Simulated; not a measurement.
# Phonons of MgO (Periclase, Fm-3m) against volume, part 3 of 3

Wanted: Grüneisen parameters and pressure coefficients of the modes of MgO (Periclase, Fm-3m).

DFT PBEsol, scalar-relativistic, plane waves, PAW; PAW set soft_1.

So far, highest optical mode at the zone centre (no LO-TO term) (cm⁻¹): step 4 (zone-centre response at rest) 387; step 6 (volume ratio 1.06) 334.

The database entry behind the starting cell differs from later determinations by our own check (about 0.1 % long), so it need not match the best structure at ambient conditions.

## Step 8: Modes of this member: 0.9 times the volume at rest

The zone-centre modes follow for 0.9 times the volume at rest, with the response to a field.

File input.yaml:

```yaml
crystal:
  lattice:
    - [0.0, 2.0347526706, 2.0347526706]
    - [2.0347526706, 0.0, 2.0347526706]
    - [2.0347526706, 2.0347526706, 0.0]
  atoms:
    - { symbol: O, position: [0.5, 0.5, 0.5] }
    - { symbol: Mg, position: [0.0, 0.0, 0.0] }
kpoints:
  mp_grid: { grid: [12, 12, 12] }
hamiltonian:
  xc: pbesol
  pseudopotentials: { kind: paw, paw: { folder: soft_1 }, xc_functional: pbe }
scf:
  occupations: { method: fixed }
output:
  eigenvalues: true
phonons:
  method: dfpt
  dielectric: true
  rigid_motions: translations
```

Command:

```sh
> dft run input.yaml --threads 4 --pin off --max-ram 10240MiB --backend cpu --events-out ev --progress --plain --runs-dir out
```

Numbers of over 12 decimals in the logs are rounded to 6 here.

The log of the run:

```text
[...]
Crystal: 2 atoms, lattice volume = 16.849 Å³
Basis set: ecut = 420 eV, 331 PW (Γ), exchange–correlation on 40×40×40 points (8 copies of the dense FFT grid, shifted against one another)
Bands: 12, of which v1, the nominal top of the filled ones, is band 8 counted from 1 (7 counted from 0)
Symmetry: 48 space group operations
k-points: 163 of 1728 (irreducible under 8 space group operations, time reversal used)
[...]
optical modes at Γ + LO–TO along q̂ = [1.0000, 0.0000, 0.0000]:
      ω (cm⁻¹)  modes    IR ((D/Å)²/amu)
[...]
optical modes at Γ + LO–TO along q̂ = [0.0000, 1.0000, 0.0000]:
      ω (cm⁻¹)  modes    IR ((D/Å)²/amu)
        486.74      2            17.9372
        773.95      1             8.9686
  optical modes at Γ + LO–TO along q̂ = [0.0000, 0.0000, 1.0000]:
      ω (cm⁻¹)  modes    IR ((D/Å)²/amu)
        486.74      2            17.9372
        773.95      1             8.9686
[key lines of the parts left out:]
SCF converged after 9 iterations
Free energy (F): -2475.764252 eV
Fermi energy:    9.280964 eV
```

The job ended after 6.5 s (4 threads of Arm Neoverse N1, shared host; peak memory 0.38 GiB).

This step gave:

* sum-rule residual before enforcement: 9.18e-5 eV/Å²
* miss of the charge sum rule: 1.24e-5 e
* highest optical mode at the zone centre (no LO-TO term): 486.7 cm⁻¹
* lowest optical zone-centre mode: 486.7 cm⁻¹
* mean high-frequency dielectric constant: 3.136
* largest Born charge (third of the trace): -1.937 e
* mean static dielectric constant: 7.928
* top of the zone-centre spectrum with the field: 774.0 cm⁻¹

Without the LO-TO term. Patterns of degenerate modes are one choice out of their space. Modes at Γ, with each element's share of the kinetic energy:

```
mode  frequency (cm⁻¹)  symmetry  O %  Mg %
   1               0.0  acoustic   40    60
   2               0.0  acoustic   40    60
   3               0.0  acoustic   40    60
   4             486.7       T1u   60    40
   5             486.7       T1u   60    40
   6             486.7       T1u   60    40
```

Transverse modes. Lines of the infrared spectrum (strongest = 100):

```
position (cm⁻¹)  label  relative intensity
            487    T1u                 100
```

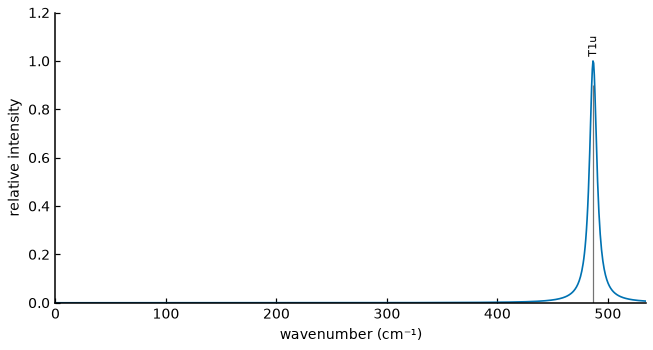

The infrared spectrum, broadened with Lorentzians of width 8 cm⁻¹; bars mark the lines.

The optical mode without the LO-TO term lies at 486.7 cm⁻¹.

For the highest optical mode at the zone centre (no LO-TO term), step 4 gave 387 cm⁻¹; this run, with volume ratio 0.9, gives 487 cm⁻¹ (+26 %).

## Step 9: All members side by side

The members are set side by side, also those not shown above.

Each row is one cell with its response, relaxed at fixed volume as far as symmetry leaves anything free; energies are extrapolated to zero smearing, and E0 is that at rest; shape and atoms are relaxed in each cell where symmetry leaves them free. State of the crystal along the series:

```
volume ratio  V (Å³/atom)  pressure (GPa)  E - E0 (meV/atom)  gap on mesh (eV)     ε∞     ε0  largest Born charge in size, a third of the trace (e)  top mode with the field, highest of q along x, y and z (cm⁻¹)
         0.9        8.424            20.6              54.99             5.701  3.136  7.928                                                  1.937                                                            774
        0.92        8.611           15.58              33.91             5.464  3.155  8.327                                                  1.946                                                          756.3
        0.94        8.799           11.06              18.39             5.238  3.176  8.765                                                  1.954                                                          739.3
        0.96        8.986           6.982              7.911             5.022  3.198  9.248                                                  1.963                                                            723
        0.98        9.173            3.31              1.917             4.817  3.221  9.782                                                  1.972                                                          707.3
        0.99        9.267            1.61             0.4639             4.717  3.233  10.07                                                  1.976                                                          699.7
           1         9.36        -0.00536                  0              4.62  3.245  10.37                                                   1.98                                                          692.2
        1.02        9.548          -2.998              1.807             4.433   3.27  11.04                                                  1.989                                                          677.6
        1.04        9.735          -5.699              6.889             4.253  3.296  11.78                                                  1.997                                                          663.6
        1.06        9.922          -8.143              15.04             4.083  3.322  12.62                                                  2.006                                                            650
```

Without the LO-TO term; each mode is tracked from rest by its pattern, and modes that stay within 0.3 cm⁻¹ of each other stand once; shape and atoms are relaxed in each cell where symmetry leaves them free. Optical modes along the series:

```
V (Å³/atom)  mode 4 T1u (cm⁻¹)
      8.424              486.7
      8.611              465.6
      8.799              445.1
      8.986              425.2
      9.173              405.9
      9.267              396.5
       9.36              387.1
      9.548              368.9
      9.735                351
      9.922              333.5
```

From cubic fits (parabolas where under five rows exist) of ln ω and P against ln V through the rows within about 4 % of rest: γ = −d ln ω / d ln V and dω/dP = γ ω / B. Slopes at rest:

```
             mode  fitted frequency at rest (cm⁻¹)  Grüneisen parameter γ  dω/dP (cm⁻¹/GPa)
       mode 4 T1u                            387.1                   2.39              5.88
longitudinal mode                            692.2                   1.07              4.71
```

## Step 10: Summary of results

| Property | Result |
| --- | --- |
| members | 10 |
| highest optical mode at the zone centre (no LO-TO term), at rest | 387.1 cm⁻¹ |
| bulk modulus at rest | 157 GPa |
| mode 4 T1u, γ | 2.39 |
| longitudinal mode, γ | 1.07 |

What this shows: The series spans -8.1 to 20.6 GPa, and the slope at rest gives a bulk modulus of 157 GPa. The transverse optical mode has γ = 2.39 and moves by 5.9 cm⁻¹ for each GPa, the longitudinal one has γ = 1.07 and moves by 4.7. ε∞ is 3.25 at rest, with d ln ε∞ / d ln V = 0.38. One k mesh and one cutoff serve the ground states and modes of all volumes; the field response picks its own mesh. These are harmonic frequencies at zero temperature: anharmonic shifts, linewidths and thermal expansion are left out. The PAW files were made for PBE; the program adapts parts of them to the functional of the run, but their partial waves stay those of PBE, an approximation that was not tested in this session. Only the zone centre was solved, so an instability at another wavevector cannot show here.

[Logs are printed without paths, hosts, clocks, repeated set-up lines and the standing remarks that a program may print on its own settings, such as how far it seeks lower states.]

[Hosts, paths, dates, database ids (printed as entryN), source tags and the programs' standing remarks are cut or masked in the printed files.]
